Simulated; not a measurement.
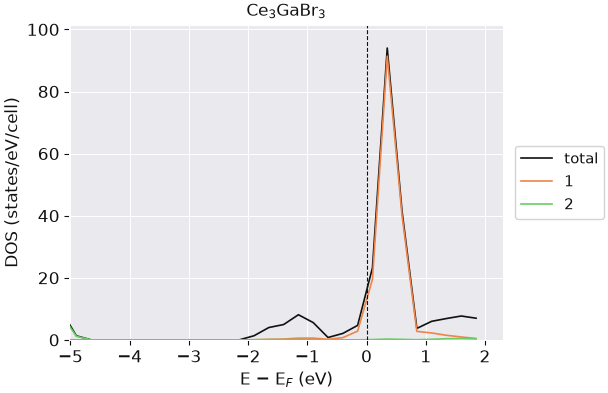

Density of states. Energies are counted from the Fermi level. The partial curves are projected on Löwdin-orthogonalised atomic shells.

System: Ce$_{3}$GaBr$_{3}$, space group Pm-3m, 7 atoms in the cell, a database entry, rescaled.

Level of theory: DFT with r2SCAN, PAW plane waves, no spin polarisation, 4×4×4 k mesh, 500 eV cutoff.

**The numbered curves are projections. Which is which? The candidates: Br 4p, Ce 4f.**

1 is Ce 4f; 2 is Br 4p.

**Metal or insulator, and how many states lie at the Fermi level?**

It is a metal. The density of states at the Fermi level isn't well fixed here: it changes fast, and within 0.3 eV it runs from 3.1 to 80 per eV and cell.

The run has no spin polarisation, and a density of states this high at the Fermi level may favour a magnetic state.

The run behind this (7 atoms in its input) needed 3.1 min of wall time on one thread (processor not recorded). The program was a development build.
